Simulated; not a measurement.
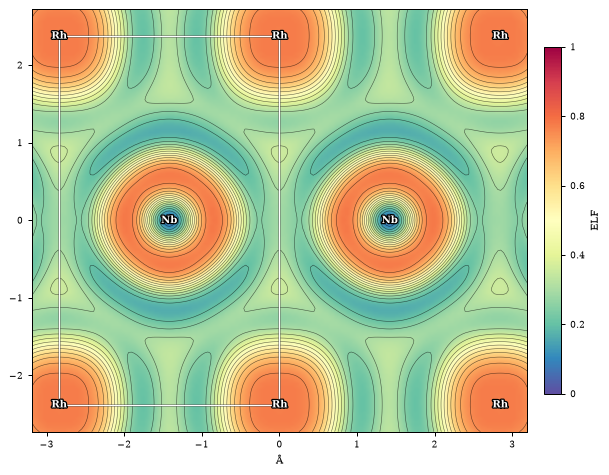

*NbRh. Electron localisation function on the (101) plane of the conventional cell.*

Space group P4/mmm; computed pressure about 7 GPa in this cell.

The calculation used Kohn-Sham DFT of a periodic cell, PBE, built-in PAW.

Input file:

```
crystal:
  lattice:
    - [2.842, 0.0, 0.0]
    - [0.0, 2.842, 0.0]
    - [0.0, 0.0, 3.809]
  atoms:
    - { symbol: Rh, position: [0.5, 0.5, 0.5] }
    - { symbol: Nb, position: [0.0, 0.0, 0.0] }
hamiltonian:
  xc: pbe
  pseudopotentials: { kind: paw }
kpoints:
  mp_grid: { grid: [9, 9, 7] }
scf:
  occupations: { method: gaussian, width: 0.026 }
output:
  forces: true
  stress: true
  eigenvalues: true
  write_density: true
  write_potential: true
  elf: true
  volumetric_format: npy
```

Launched as:

```sh
dft run input.yaml --threads 2 --pin off --max-ram 5632MiB --backend cpu --events-out ev --progress --plain --runs-dir out
```

Below, planes, directions and counts refer to the conventional cell (a = 2.84 Å, b = 2.84 Å, c = 3.81 Å, α = 90.00°, β = 90.00°, γ = 90.00°).

Question: Describe what can be read from this map.

Answer: The section cuts through Rh and Nb sites. Nb–Rh (2.77 Å): the ELF is about 0.25 at the midpoint (no shared electron pair shows on this line). Rh–Rh (2.84 Å): the ELF is about 0.30 at the midpoint. Nb–Nb (2.84 Å): the ELF is about 0.30 at the midpoint: no localised pair shows between them. The features right at Rh and Nb lie inside the PAW spheres, where the map follows smoothed inner orbitals and isn't to be read closely.

Time and hardware: the PBE single point behind this (2 atoms in its input) took 1.4 s (wall time) on 2 threads of Arm Neoverse V1, with a peak memory of 0.32 GiB. The host was shared, and the program was a development build.
